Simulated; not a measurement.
## Optical response of a layer of WS2 (model structure)

A sheet has no bulk dielectric constant, so the results for WS2 (model structure) are given per area. The structure is a model built here, which may or may not match a known phase.

Calculated with an electronic-structure code; DFT, PBE, plane-wave PAW, default files, scalar-relativistic, independent-particle optical response without local fields.

## (1) Set-up

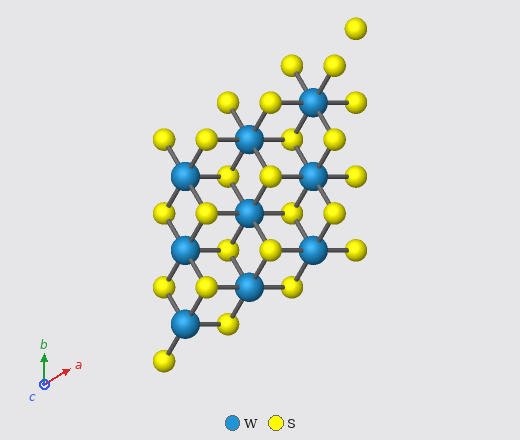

The cell as given, from above (tungsten blue, sulfur yellow). 3×3×1 cells are drawn. Bonds to atoms that aren't drawn are left out. Some periodic images of atoms are drawn too.

The cell holds 3 atoms: 1 W and 2 S. Cell: a = 3.234 Å, b = 3.234 Å, c = 30.036 Å, α = 90.0°, β = 90.0°, γ = 60.0°. All Mo replaced by W in a single layer of MoS2. Vacuum lies along c. The height across the vacuum is the one that the program set for its solve, not the one typed.

## (2) Relaxation

The structure was built or cut out here, so it is relaxed before any spectrum is computed.

This step: DFT, PBE, plane-wave PAW, default files, scalar-relativistic, relaxation.

input.yaml

```yaml
crystal:
  lattice:
    - [3.23372308, 0.0, 0.0]
    - [1.61686154, 2.80048634, 0.0]
    - [0.0, 0.0, 19.05749833]
  atoms:
    - { symbol: W, position: [0.33333333, 0.33333333, 0.5] }
    - { symbol: S, position: [0.0, 0.0, 0.41819555] }
    - { symbol: S, position: [0.66666667, 0.66666667, 0.58180445] }
  periodic: [true, true, false]
kpoints:
  mp_grid: { grid: [9, 9, 1] }
scf:
  occupations: { method: fermi_dirac, width: 0.05 }
hamiltonian:
  xc: pbe
  pseudopotentials: { kind: paw }
output:
  forces: true
  stress: true
relax:
  f_tol: 0.02
  max_steps: 50
  cell: {}
```

On the command line:

```bash
dft run input.yaml --threads 4 --pin off --max-ram 8192MiB --backend cpu --events-out ev --progress --plain --runs-dir out
```

Numbers of over 12 decimals in the logs are rounded to 6 here.

What it wrote:

```text
Warning: crystal.periodic: the lattice vector that does not repeat stood 0.000° off the slab's normal, 19.057 Å along it as the deck builds it. The run solves the slab on a vector along the normal, 30.036 Å long, with every atom where it was (on the deck's vector they left 15.94 Å outside them, and the widest stretch free of ions among them is 1.56 Å). A fractional position that the run reports is one of the run's ce [...]
crystal.periodic: the lattice vector that does not repeat stood 0.000° off the slab's normal, 19.057 Å along it as the deck builds it. The run solves the slab on a vector along the normal, 30.036 Å long, with every atom where it was (on the deck's vector they left 15.94 Å outside them, and the widest stretch free of ions among them is 1.56 Å). A fractional position that the run reports is one of the run's cell, which [...]
Engine: dft, aarch64-unknown-linux-gnu
Pseudopotentials: kind: paw
Pseudopotential: W, paw, valence charge 14, recommended cutoff 420 eV (normal), W.paw
Pseudopotential: S, paw, valence charge 6, recommended cutoff 420 eV (normal), S.paw
Functional definition: PBE
  parameter kappa = 0.804
  parameter beta = 0.066725
  exchange = pbe_x(kappa = kappa, mu = beta*pi^2/3)
  correlation = pbe_c(beta = beta)
Crystal: 3 atoms, lattice volume = 272.006 Å³
Basis set: ecut = 420 eV, 5429 PW (Γ), exchange–correlation on 48×48×432 points (8 copies of the dense FFT grid, shifted against one another)
Bands: 17, of which v1, the nominal top of the filled ones, is band 13 counted from 1 (12 counted from 0)
Symmetry: 12 space group operations
Space group: P-3m1 (ITA 164), of the structure as read, at distance tolerance 6.5e-5 Å
k-points: 12 of 81
Non-local potential: W, projectors of the file, l = 0: 3, l = 1: 2, l = 2: 2, l = 3: 1
Non-local potential: S, projectors of the file, l = 0: 2, l = 1: 2, l = 2: 2
PAW form: soft (Blöchl's): semilocal exchange-correlation on the pseudo side does not see the compensation charge
PAW one-centre angular grid: W, 590 points (default); XC on 64 Gauss nodes
PAW one-centre angular grid: S, 110 points (default); XC on 64 Gauss nodes
Initial density: superposition of atomic densities (neutral atoms: chi_scale 0, normalization atom), corrected by the library's trained network
Initial wavefunctions: pseudopotential atomic-orbital guess
Functional: x = pbe(κ = 0.804, μ = 0.219515), c = pbe(β = 0.066725)
SCF iter   1: F=—  HF=-12190.542188 eV  |F-HF|=—  |Δ(HF+E_count)|=         —  Δρ=2.17e-3  dr2=8.71e-3  ethr=1.77e-3  ⟨swp⟩=14.1  Hψ=1955  notcnv=0
preconditioner: auto → LDOS  [insulator: Δε(μ)=0.298 eV  Ē_g=8.389 eV  σ=0.050 eV  W_gap=0.90  n_scr=16 (ndim 8)  ℏωp=9.6 eV  f_vac=0.767  D(μ)=0.58/eV (n_scr^D=4)  ε∞_Penn≈2.3  β→1.0]
SCF iter   2: F=—  HF=-12190.544549 eV  |F-HF|=—  |Δ(HF+E_count)|=   2.36e-3  Δρ=9.31e-4  dr2=4.37e-3  ethr=3.35e-5  ⟨swp⟩=3.4  Hψ=673  notcnv=0
SCF iter   3: F=—  HF=-12190.543502 eV  |F-HF|=—  |Δ(HF+E_count)|=   1.05e-3  Δρ=2.94e-4  dr2=1.09e-3  ethr=1.68e-5  ⟨swp⟩=3.5  Hψ=448  notcnv=0
SCF iter   4: F=—  HF=-12190.543371 eV  |F-HF|=—  |Δ(HF+E_count)|=   1.31e-4  Δρ=8.30e-5  dr2=2.06e-5  ethr=4.19e-6  ⟨swp⟩=2.6  Hψ=324  notcnv=0
SCF iter   5: F=—  HF=-12190.543336 eV  |F-HF|=—  |Δ(HF+E_count)|=   3.45e-5  Δρ=2.05e-5  dr2=1.13e-6  ethr=7.91e-8  ⟨swp⟩=3.7  Hψ=500  notcnv=0
SCF iter   6: F=-12190.543337 eV  HF=-12190.543337 eV  |F-HF|=1.14e-7  |Δ(HF+E_count)|=   5.77e-7  Δρ=4.75e-6  dr2=4.84e-8  ethr=3.85e-10  ⟨swp⟩=6.6  Hψ=1389  notcnv=0
SCF 1 converged in 6 iterations: F = -12190.543337 eV  dr2 = 4.84e-8
  greatest PAW one-centre occupation: 1.000 electrons in one spin orbital (limit 2), on the W atom at site 0 (counted from 0), in its partial waves of l = 0
relax step   1: F+E_penalty+E_count = -12190.54333714 eV  Δ(F+E_penalty+E_count) = +0.000e0 eV  max|allowed force component| = 1.006e-1 eV/Å  Δτ_max = 0.0000 Å  P = -0.605 N/m  Ω = 272.006 Å³  fix = [c, alpha, beta]  reactions: c -0.000 N/m  (6 SCF iters, dr2 threshold 1.00e-7 eV, accepted)
Crystal: 3 atoms, lattice volume = 267.511 Å³
Basis set: ecut = 420 eV, 5321 PW (Γ), exchange–correlation on 48×48×432 points (8 copies of the dense FFT grid, shifted against one another)
Initial density: handed on by an earlier stage of this run
Initial wavefunctions: those handed on with the density
iter 1 solved again at ethr=3.15e-6 eV; its pass at ethr=3.10e-3 eV (dr2=8.18e-4 eV) is discarded
SCF iter   1: F=—  HF=-12190.548842 eV  |F-HF|=—  |Δ(HF+E_count)|=         —  Δρ=6.68e-4  dr2=7.31e-4  ethr=3.15e-6  ⟨swp⟩=5.3  Hψ=2185  notcnv=0
preconditioner: auto → LDOS  [insulator: Δε(μ)=0.278 eV  Ē_g=8.405 eV  σ=0.050 eV  W_gap=0.88  n_scr=16 (ndim 8)  ℏωp=9.6 eV  f_vac=0.765  D(μ)=0.62/eV (n_scr^D=6)  ε∞_Penn≈2.3  β→1.0]
SCF iter   2: F=—  HF=-12190.548853 eV  |F-HF|=—  |Δ(HF+E_count)|=   1.17e-5  Δρ=2.49e-4  dr2=4.71e-4  ethr=2.81e-6  ⟨swp⟩=3.2  Hψ=440  notcnv=0
SCF iter   3: F=—  HF=-12190.548753 eV  |F-HF|=—  |Δ(HF+E_count)|=   1.01e-4  Δρ=8.40e-5  dr2=9.77e-5  ethr=1.81e-6  ⟨swp⟩=3.4  Hψ=408  notcnv=0
SCF iter   4: F=—  HF=-12190.548786 eV  |F-HF|=—  |Δ(HF+E_count)|=   3.35e-5  Δρ=3.79e-5  dr2=4.86e-6  ethr=3.76e-7  ⟨swp⟩=2.7  Hψ=355  notcnv=0
SCF iter   5: F=-12190.548784 eV  HF=-12190.548785 eV  |F-HF|=1.31e-7  |Δ(HF+E_count)|=   1.77e-6  Δρ=8.69e-6  dr2=2.51e-7  ethr=1.15e-9  ⟨swp⟩=6.2  Hψ=1347  notcnv=0
SCF 2 converged in 5 iterations: F = -12190.548784 eV  dr2 = 2.51e-7
relax step   2: F+E_penalty+E_count = -12190.54878439 eV  Δ(F+E_penalty+E_count) = -5.447e-3 eV  max|allowed force component| = 4.408e-2 eV/Å  Δτ_max = 0.0236 Å  P = -0.223 N/m  Ω = 267.511 Å³  energy of the carried Pulay correction = +1.541e-4 eV  fix = [c, alpha, beta]  reactions: c -0.000 N/m  (5 SCF iters, dr2 threshold 3.00e-7 eV, accepted)
Crystal: 3 atoms, lattice volume = 267.073 Å³
iter 1 solved again at ethr=4.44e-7 eV; its pass at ethr=3.10e-3 eV (dr2=1.15e-4 eV) is discarded
SCF iter   1: F=—  HF=-12190.548925 eV  |F-HF|=—  |Δ(HF+E_count)|=         —  Δρ=9.75e-5  dr2=1.03e-4  ethr=4.44e-7  ⟨swp⟩=3.7  Hψ=1788  notcnv=0
preconditioner: auto → LDOS  [insulator: Δε(μ)=0.281 eV  Ē_g=8.417 eV  σ=0.050 eV  W_gap=0.89  n_scr=16 (ndim 8)  ℏωp=9.6 eV  f_vac=0.766  D(μ)=0.60/eV (n_scr^D=6)  ε∞_Penn≈2.3  β→1.0]
SCF iter   2: F=—  HF=-12190.548996 eV  |F-HF|=—  |Δ(HF+E_count)|=   7.17e-5  Δρ=1.37e-4  dr2=2.27e-4  ethr=3.98e-7  ⟨swp⟩=3.4  Hψ=403  notcnv=0
SCF iter   3: F=—  HF=-12190.548965 eV  |F-HF|=—  |Δ(HF+E_count)|=   3.17e-5  Δρ=1.33e-5  dr2=1.09e-6  ethr=3.98e-7  ⟨swp⟩=2.7  Hψ=334  notcnv=0
SCF iter   4: F=-12190.548965 eV  HF=-12190.548965 eV  |F-HF|=1.13e-9  |Δ(HF+E_count)|=   2.68e-7  Δρ=1.85e-6  dr2=9.15e-9  ethr=4.67e-10  ⟨swp⟩=9.8  Hψ=1267  notcnv=0
SCF 3 converged in 4 iterations: F = -12190.548965 eV  dr2 = 9.15e-9
relax step   3: F+E_penalty+E_count = -12190.54896451 eV  Δ(F+E_penalty+E_count) = -1.801e-4 eV  max|allowed force component| = 2.991e-3 eV/Å  Δτ_max = 0.0012 Å  P = -0.012 N/m  Ω = 267.073 Å³  energy of the carried Pulay correction = +1.693e-4 eV  fix = [c, alpha, beta]  reactions: c -0.000 N/m  (4 SCF iters, dr2 threshold 1.21e-7 eV, accepted)
Initial wavefunctions: pseudopotential atomic-orbital guess (no wavefunctions were taken with the density)
iter 1 solved again at ethr=1.53e-7 eV; its pass at ethr=3.10e-3 eV (dr2=3.98e-5 eV) is discarded
SCF iter   1: F=—  HF=-12190.548761 eV  |F-HF|=—  |Δ(HF+E_count)|=         —  Δρ=1.30e-5  dr2=7.34e-8  ethr=1.53e-7  ⟨swp⟩=6.7  Hψ=3117  notcnv=0
preconditioner: auto → LDOS  [insulator: Δε(μ)=0.279 eV  Ē_g=8.418 eV  σ=0.050 eV  W_gap=0.88  n_scr=16 (ndim 8)  ℏωp=9.6 eV  f_vac=0.766  D(μ)=0.61/eV (n_scr^D=6)  ε∞_Penn≈2.3  β→1.0]
SCF iter   2: F=—  HF=-12190.548807 eV  |F-HF|=—  |Δ(HF+E_count)|=   4.56e-5  Δρ=1.91e-6  dr2=7.30e-9  ethr=2.82e-10  ⟨swp⟩=4.7  Hψ=628  notcnv=0
SCF iter   3: F=—  HF=-12190.548807 eV  |F-HF|=—  |Δ(HF+E_count)|=  4.33e-10  Δρ=8.02e-7  dr2=2.68e-9  ethr=2.81e-11  ⟨swp⟩=3.1  Hψ=455  notcnv=0
SCF iter   4: F=—  HF=-12190.548807 eV  |F-HF|=—  |Δ(HF+E_count)|=  4.62e-10  Δρ=1.30e-7  dr2=6.06e-11  ethr=1.03e-11  ⟨swp⟩=3.1  Hψ=399  notcnv=0
SCF iter   5: F=-12190.548807 eV  HF=-12190.548807 eV  |F-HF|=5.46e-12  |Δ(HF+E_count)|=  9.64e-11  Δρ=4.02e-8  dr2=1.08e-11  ethr=1.00e-12  ⟨swp⟩=12.4  Hψ=1664  notcnv=0
SCF 4 converged in 5 iterations: F = -12190.548807 eV  dr2 = 1.08e-11
relax step   4: F+E_penalty+E_count = -12190.54880700 eV  Δ(F+E_penalty+E_count) = +1.575e-4 eV  max|allowed force component| = 2.900e-3 eV/Å  Δτ_max = 0.0000 Å  P = -0.012 N/m  Ω = 267.073 Å³  fix = [c, alpha, beta]  reactions: c -0.000 N/m  stress off target by 1.24e-2 N/m on what of the cell is left free  SCF on the basis re-selected at this cell (its energy is not comparable with the rows above)  (5 SCF iters)
basis re-selected at this cell: Δ(F+E_penalty+E_count) = +1.575e-4 eV, ΔP = -0.000 N/m vs the last step (what re-selecting the basis moved, of the pressure what is left beyond the Pulay correction that the steps carried, after the strain that the cell walked since its last selection, with what the two solves' SCF thresholds leave and, on support functions, any second-order correction that the steps lacked; it is no m [...]
SCF converged after 5 iterations
Free energy (F): -12190.548807 eV
Harris-Foulkes:  -12190.548807 eV  (|F-HF|=5.46e-12)
Internal energy: -12190.542162 eV  (E = F + TS)
E sigma→0 (E₀):  -12190.545485 eV
Entropy (-TS):   -0.006645 eV (-2.215 meV/atom)
Fermi energy:    -4.951772 eV
--- Per-component energies (eV) ---
  E_band       = -622.453290
  E_kinetic    = 664.241888
  E_local      = -43314.671896  (includes V_loc(G=0)·N_el)
  E_nonlocal   = 57.538463
  E_hartree    = 21259.485569
  E_xc         = -460.999321
  E_vxc        = -413.470843  (∫ρ·V_xc dr)
  E_paw        = -9763.089552  (= ΣΔE_a)
  E_vpaw       = -135.061687  (= ΣTr[D̂ρ^β])
  E_aug_tail   = -0.000058  (compensation charges beyond the density's cutoff)
  E_ewald      = 19366.952745
  E_smearing   = -0.006645  (= −TS)
  E_closure    = -0.000000  (closes the sum)
  Σ components = -12190.548807   (vs F -12190.548807, Δ=0.00e0)
--- Forces (eV/Å), atoms counted from 1 ---
  atom   1  W     -0.00000000     0.00000000     0.00000000
  atom   2  S     -0.00000000    -0.00000000     0.00290032
  atom   3  S     -0.00000000     0.00000000    -0.00290032
  max |Σ_I F_I| component: 9.25e-18 eV/Å
--- 2D stress c σ (N/m, compression-positive) ---
       -0.012413       0.000000      -0.000000
        0.000000      -0.012413       0.000000
       -0.000000       0.000000      -0.000000
  P = ½ c Tr σ = -0.0124 N/m
--- Relaxed structure (3 steps of the walk, 3 accepted, 1 SCFs on fresh bases) ---
  F+E_penalty+E_count = -12190.54880700 eV   max|allowed force component| = 2.900e-3 eV/Å   (the final SCF, on the basis selected at the relaxed cell)
  cell:  # Å, volume = 267.0735 Å³
    - [3.204272, 0.0, 0]
    - [1.602136, 2.774981, 0]
    - [0, 0, 30.035953]
  atoms:
    - { symbol: W, position: [0.333333, 0.333333, 0.317245] }
    - { symbol: S, position: [-8.85312106123695e-19, 0, 0.264597] }
    - { symbol: S, position: [0.666667, 0.666667, 0.369892] }
```

Elapsed: 3.8 s, on 4 threads of Arm Neoverse V2, shared host; peak memory 0.53 GiB.

With the open boundary the program solves in a cell lengthened to 30.0 Å along the normal; volumes below are of that cell.

The steps of the relaxation:

| step | energy less that of the first step (eV) | largest force component (eV/Å) | volume (Å³) |
| --- | --- | --- | --- |
| 1 | 0.0000 | 0.1006 | 272.01 |
| 2 | -0.0054 | 0.0441 | 267.51 |
| 3 | -0.0056 | 0.0030 | 267.07 |
| 4* | -0.0055 | 0.0029 | 267.07 |

Relaxation steps marked * repeat the geometry before them on a plane-wave basis chosen anew for their cell, so energy and pressure can jump there.

Forces are held to the 12 operations that the run works with; a distortion that breaks them can't arise in this run.

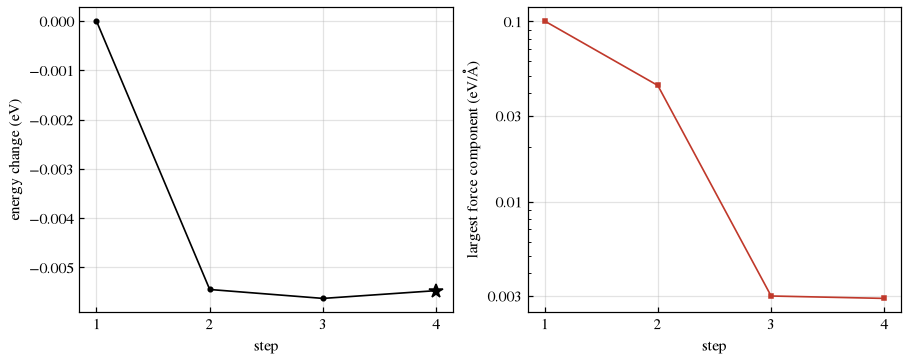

Energy and largest force along the relaxation. Stars mark steps on a basis chosen anew.

| cell as run | before | after | change |
| --- | --- | --- | --- |
| a (Å) | 3.234 | 3.204 | -0.9 % |
| b (Å) | 3.234 | 3.204 | -0.9 % |

The atoms that moved most (Å, along periodic axes as changes of fractional coordinates times the final cell, across vacuum about the mean position):

| atom | dx | dy | dz | length |
| --- | --- | --- | --- | --- |
| S3 | 0.000 | 0.000 | 0.022 | 0.022 |
| S2 | 0.000 | 0.000 | -0.022 | 0.022 |

The relaxed structure:

```xyz
3
Lattice="3.2043 0.0000 0.0000 1.6021 2.7750 0.0000 0.0000 0.0000 30.0360" Properties=species:S:1:pos:R:3
W     1.6021    0.9250    9.5287
S     0.0000    0.0000    7.9474
S     3.2043    1.8500   11.1101
```

The relaxation ends with a largest force component of 0.0029 eV/Å.

## (3) Ground state and bands

The self-consistent density comes first; it also tells whether there is a gap, which decides the occupations and the need for a Drude term.

This step: DFT, PBE, plane-wave PAW, default files, scalar-relativistic, ground state.

The cell differs from the one that the last finished run ended in (c 30.036 → 18.160 Å).

input.yaml

```yaml
crystal:
  lattice:
    - [3.2042717358, 0.0, 0.0]
    - [1.6021358679, 2.7749807238, 0.0]
    - [0.0, 0.0, 18.16]
  atoms:
    - { symbol: W, position: [0.3333333333, 0.3333333333, 0.5] }
    - { symbol: S, position: [0.0, 0.0, 0.4129229208] }
    - { symbol: S, position: [0.6666666667, 0.6666666667, 0.5870770792] }
kpoints:
  mp_grid: { grid: [10, 10, 1] }
  band_path:
    path:
      - [0.0, 0.0, 0.0]
      - [0.0, -0.5, 0.0]
      - [0.33333333, -0.33333333, 0.0]
      - [0.0, 0.0, 0.0]
    npoints: 20
scf:
  occupations: { method: fermi_dirac, width: 0.05 }
  n_extra_bands: 7
hamiltonian:
  xc: pbe
  pseudopotentials: { kind: paw }
output:
  forces: true
  stress: true
  populations: true
  write_bands: true
  write_density: true
  write_potential: true
  elf: true
  volumetric_format: npy
```

What it wrote:

```text
[...]
Crystal: 3 atoms, lattice volume = 161.475 Å³
Basis set: ecut = 420 eV, 3217 PW (Γ), exchange–correlation on 48×48×250 points (8 copies of the dense FFT grid, shifted against one another)
Bands: 20, of which v1, the nominal top of the filled ones, is band 13 counted from 1 (12 counted from 0)
Symmetry: 12 space group operations
[...]
k-points: 14 of 100
[...]
SCF iter   1: F=—  HF=-12190.560234 eV  |F-HF|=—  |Δ(HF+E_count)|=         —  Δρ=2.52e-3  dr2=1.32e-2  ethr=1.77e-3  ⟨swp⟩=9.2  Hψ=1936  notcnv=0  defer=5
[...]
SCF iter   7: F=-12190.561049 eV  HF=-12190.561049 eV  |F-HF|=5.73e-10  |Δ(HF+E_count)|=   4.64e-8  Δρ=8.09e-7  dr2=2.39e-9  ethr=8.87e-11  ⟨swp⟩=10.9  Hψ=2068  notcnv=0
SCF 1 converged in 7 iterations: F = -12190.561049 eV  dr2 = 2.39e-9
[...]
NSCF: frozen V_eff on 61 k-points
SCF converged after 7 iterations
an eigenvalue changed by more than its tolerance at an iteration that met the thresholds in force, so the SCF went on 1 time: the last check found none over its tolerance
Free energy (F): -12190.561049 eV
[...]
Internal energy: -12190.552138 eV  (E = F + TS)
E sigma→0 (E₀):  -12190.556594 eV
Entropy (-TS):   -0.008911 eV (-2.970 meV/atom)
Fermi energy:    0.662142 eV
[...]
--- Forces (eV/Å), atoms counted from 1 ---
  atom   1  W     -0.00000000     0.00000000     0.00000000
  atom   2  S     -0.00000000     0.00000000    -0.02278435
  atom   3  S      0.00000000    -0.00000000     0.02278435
  max |Σ_I F_I| component: 4.63e-18 eV/Å
--- Stress (GPa, compression-positive) ---
       -0.048425       0.000000       0.000000
        0.000000      -0.048425       0.000000
        0.000000       0.000000       0.071384
  P = ⅓ Tr σ = -0.0085 GPa (-0.085 kbar)
--- Band table (eV; the first three rows and the last of 14) ---
  k-point 0: bands = [... 9 lower, -2.5624, -0.2180, -0.1327, -0.1327, 0.1256, 0.1256, 4.0474, 4.0474, ... 3 higher]
  k-point 1: bands = [... 9 lower, -2.1535, -1.3536, -0.8571, -0.2628, 0.7021, 0.8411, 3.5880, 3.9932, ... 3 higher]
  k-point 2: bands = [... 9 lower, -3.1502, -1.8223, -1.4212, -0.5916, 1.1254, 1.4157, 3.2859, 4.0137, ... 3 higher]
  k-point 13: bands = [... 9 lower, -3.7566, -3.4509, -3.1536, 1.0775, 1.0995, 2.0829, 3.7614, 4.8186, ... 3 higher]
--- Löwdin populations: 3 sites ---
  site symbol       q [e]
     0      W     13.4879
     1      S      6.1412
     2      S      6.1412
  spilling = 0.008835 (of n_electrons = 26.000000)
```

Elapsed: 1.8 s, on 4 threads; peak memory 0.45 GiB; 6.5 s of CPU time.

This step gave:

* free energy: -12190.5610 eV
* Fermi energy: 0.6621 eV
* electrons: 26
* symmetry operations: 12
* gap on the path: 0 eV

There are states at the Fermi level within the smearing, so the occupations stay smeared and the carriers get a Drude term. The cell is left with forces up to 0.02 eV/Å after its relaxation.

Electronic bands along the path, in eV, zero at the Fermi level; # counts the bands kept:

| point | #4 | #5 | #6 | #7 | #8 | #9 | #10 | #11 |
| --- | --- | --- | --- | --- | --- | --- | --- | --- |
| Γ | -3.23 | -0.88 | -0.80 | -0.80 | -0.54 | -0.54 | 3.38 | 3.38 |
| M | -4.29 | -3.19 | -2.19 | -1.94 | 1.62 | 2.30 | 3.77 | 4.07 |
| K | -4.16 | -4.16 | -4.03 | 0.66 | 0.66 | 0.87 | 3.64 | 3.64 |
| Γ | -3.23 | -0.88 | -0.80 | -0.80 | -0.54 | -0.54 | 3.38 | 3.38 |

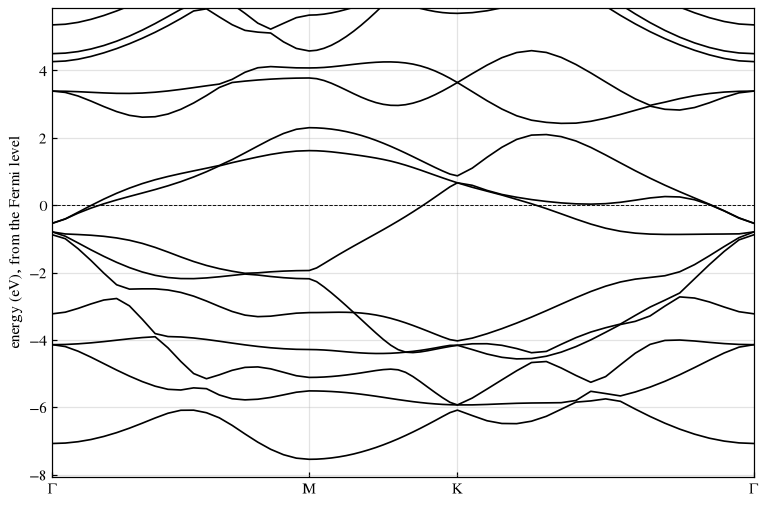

Electronic bands along the path.

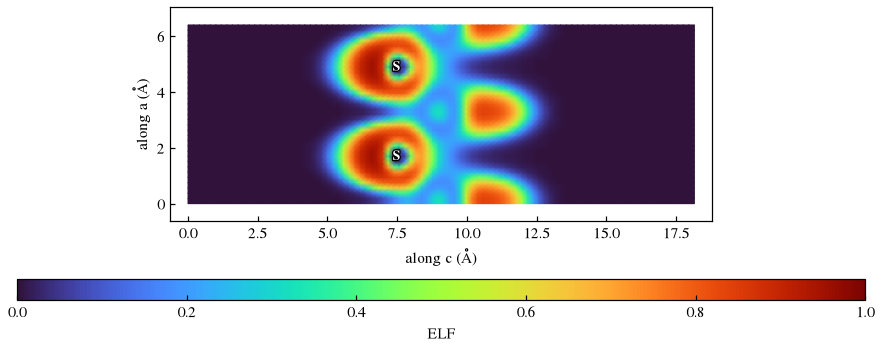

ELF in the ca plane at fractional y = 0.000, with atoms of S within 0.2 Å of it. It is the smooth field of the valence electrons, not physical close to the nuclei. The map starts off the cell's origin, so that atoms lie inside it.

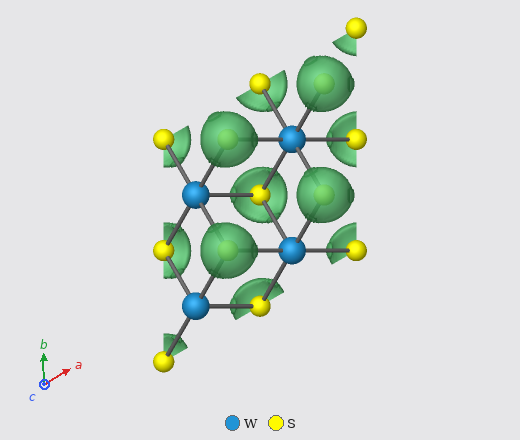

Surface of ELF = 0.85. 2×2×1 cells are drawn. Bonds to atoms that aren't drawn are left out.

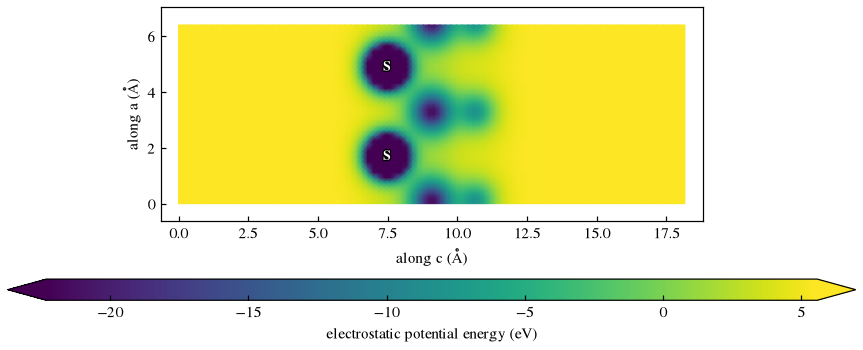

Electrostatic potential energy in the ca plane at fractional y = 0.000, with atoms of S within 0.2 Å of it. With pseudopotentials it is smooth inside the atoms' cores, unlike the true potential. The map starts off the cell's origin, so that atoms lie inside it.

(Part 1 of 2 ends here.)

[Logs are printed without paths, hosts, clocks, repeated set-up lines and the standing remarks that a program may print on its own settings, such as how far it seeks lower states.]

[Hosts, paths, dates, database ids (printed as entryN), source tags and the programs' standing remarks are cut or masked in the printed files.]
